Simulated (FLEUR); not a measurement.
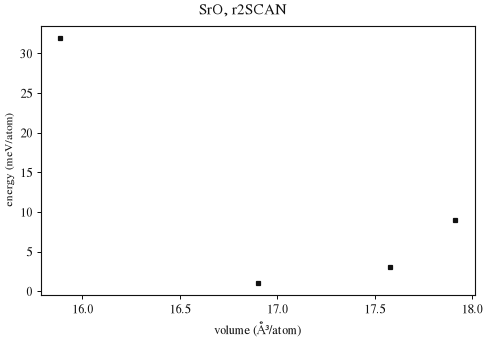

The figure shows the energy against volume for SrO, space group Fm-3m (No. 225).

Cell as given: a = 3.629 Å, b = 3.629 Å, c = 3.629 Å, α = 60.00°, β = 60.00°, γ = 60.00°; 2 atoms.

Computed with FLEUR MaX-R8.1 (later development tree): all-electron LAPW DFT, no spin polarisation; energies at scaled volumes of the given cell, shape and fractions fixed, counted from the fit's minimum, third-order Birch-Murnaghan fit. Level: r2SCAN.

k mesh 9×9×9; occupations Fermi–Dirac; smearing width 0.05 eV; potentials all electron; program settings basis FLAPW, kmax 4.1 1/bohr.

The point at volume 16.23 Å³/atom is left out of the plot. What does the calculation give there?

| volume (Å³/atom) | energy (meV/atom) |
| --- | --- |
| 16.23 | 16.54 |
